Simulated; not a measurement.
## Single-point calculation of Hf8NO17 (part 1 of 4)

- system: Hf8NO17 (slab, 26 atoms in the cell)
- method: DFT PBE+D3(BJ), scalar-relativistic, plane waves, PAW, spin-polarised

The structure derives from an entry of the Crystallography Open Database. It belongs to a series of runs on one base structure; here: the whole at its places in the relaxed adsorbed structure. Figures and captions count atoms from 1; the log counts them from 0 in places.

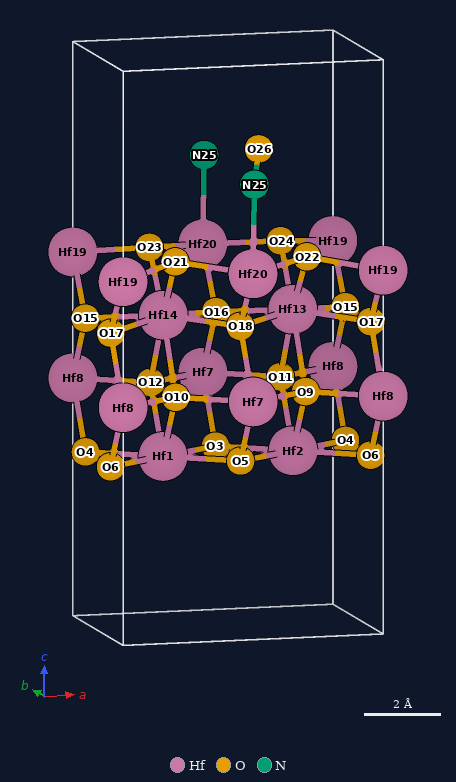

Figure 1. The input geometry (ball-and-stick view of the cell of the calculation, with the vacuum cut short, seen slightly off an axis; atoms are numbered from 1 in the order of the input). An atom can appear more than once, as a periodic image.

## The input
```yaml
crystal:
  lattice:
    - [7.1741418973, 0.0, 0.0]
    - [0.0, 5.0728843847, 0.0]
    - [0.0, 0.0, 23.8683064229]
  atoms:
    - { symbol: Hf, position: [0.25, 0.5, 0.3351725027] }
    - { symbol: Hf, position: [0.75, 0.5, 0.3351725027] }
    - { symbol: O, position: [0.5, 0.75, 0.3351725027] }
    - { symbol: O, position: [0.0, 0.75, 0.3351725027] }
    - { symbol: O, position: [0.5, 0.25, 0.3351725027] }
    - { symbol: O, position: [0.0, 0.25, 0.3351725027] }
    - { symbol: Hf, position: [0.5, 0.0, 0.4103154744] }
    - { symbol: Hf, position: [0.0, 0.0, 0.4103154744] }
    - { symbol: O, position: [0.75, 0.25, 0.4103154744] }
    - { symbol: O, position: [0.25, 0.25, 0.4103154744] }
    - { symbol: O, position: [0.75, 0.75, 0.4103154744] }
    - { symbol: O, position: [0.25, 0.75, 0.4103154744] }
    - { symbol: Hf, position: [0.7488562622, 0.5005128498, 0.4948237876] }
    - { symbol: Hf, position: [0.2511475739, 0.5003999725, 0.4947622653] }
    - { symbol: O, position: [-0.0010052067, 0.7480709119, 0.4862434701] }
    - { symbol: O, position: [0.5007604134, 0.7467395103, 0.4871211314] }
    - { symbol: O, position: [0.0010333552, 0.2520552167, 0.4860293167] }
    - { symbol: O, position: [0.4992188837, 0.2513383824, 0.4872615285] }
    - { symbol: Hf, position: [-3.21305e-05, 0.0011792633, 0.5524923534] }
    - { symbol: Hf, position: [0.4995033467, 0.0002912169, 0.5549752434] }
    - { symbol: O, position: [0.247104949, 0.2426272357, 0.5637032193] }
    - { symbol: O, position: [0.7532684241, 0.2427926316, 0.5628060336] }
    - { symbol: O, position: [0.2476220536, 0.7601321961, 0.5626061741] }
    - { symbol: O, position: [0.7520757145, 0.7603744238, 0.5635351262] }
    - { symbol: "N", position: [0.5048825237, 5.72461e-05, 0.6556226245], spin: 0.28 }
    - { symbol: O, position: [0.5497765521, 0.1479451627, 0.6904876346], spin: 0.25 }
basis:
  ecutwfc: 420
kpoints:
  mp_grid: { grid: [2, 3, 1] }
hamiltonian:
  xc: pbe
  dispersion: d3bj
scf:
  occupations: { method: gaussian, width: 0.05 }
output:
  forces: true
  eigenvalues: true
  populations: true
  write_density: true
  volumetric_format: npy
magnetization:
  spin_polarized: true
efield:
  axis: 3
  dipole_correction: true
  ramp_width: 0.04
```

Run on 4 threads of Intel Xeon (Granite Rapids), 32 GiB of memory available, shared host.

Run as:
```bash
dft run input.yaml --threads 4 --pin off --max-ram 10240MiB --backend cpu --events-out ev --progress --plain --runs-dir out
```

## The program's output
```
Engine: dft, x86_64-unknown-linux-gnu
Pseudopotentials: kind: paw
Pseudopotential: Hf, paw, valence charge 26, recommended cutoff 420 eV (normal), Hf.paw
Pseudopotential: O, paw, valence charge 6, recommended cutoff 420 eV (normal), O.paw
Pseudopotential: N, paw, valence charge 5, recommended cutoff 420 eV (normal), N.paw
Functional definition: PBE
  parameter kappa = 0.804
  parameter beta = 0.06672455060314922
  exchange = pbe_x(kappa = kappa, mu = beta*pi^2/3)
  correlation = pbe_c(beta = beta)
Crystal: 26 atoms, lattice volume = 868.653 Å³
Basis set: ecut = 420 eV, 16993 PW (Γ), exchange–correlation on 96×72×320 points (8 copies of the dense FFT grid, shifted against one another)
Bands: 190, of which v1, the nominal top of the filled ones, is band 158 counted from 1 (157 counted from 0)
Symmetry: 1 space group operations
k-points: 4 of 6 (time reversal used)
Non-local potential: Hf, projectors of the file, l = 0: 3, l = 1: 2, l = 2: 2, l = 3: 3
Non-local potential: O, projectors of the file, l = 0: 2, l = 1: 2, l = 2: 1
Non-local potential: N, projectors of the file, l = 0: 2, l = 1: 2, l = 2: 1
PAW form: soft (Blöchl's): semilocal exchange-correlation on the pseudo side does not see the compensation charge
PAW one-centre angular grid: Hf, 590 points (default); XC on 64 Gauss nodes
PAW one-centre angular grid: O, 110 points (default); XC on 64 Gauss nodes
PAW one-centre angular grid: N, 110 points (default); XC on 64 Gauss nodes
Initial density: superposition of atomic densities (neutral atoms: chi_scale 0, normalization atom)
Starting moments: Σ|m| = 0.53 μB on 2 of 26 sites
Initial wavefunctions: pseudopotential atomic-orbital guess
Functional: x = pbe(κ = 0.804, μ = 0.2195149727645171), c = pbe(β = 0.06672455060314922)
```

Timing: the PBE+D3(BJ) single point behind this (26 atoms in its input) took 67 s of wall time on 4 threads of Intel Xeon 6975P-C (Granite Rapids). The machine was shared, and the program was a development build.
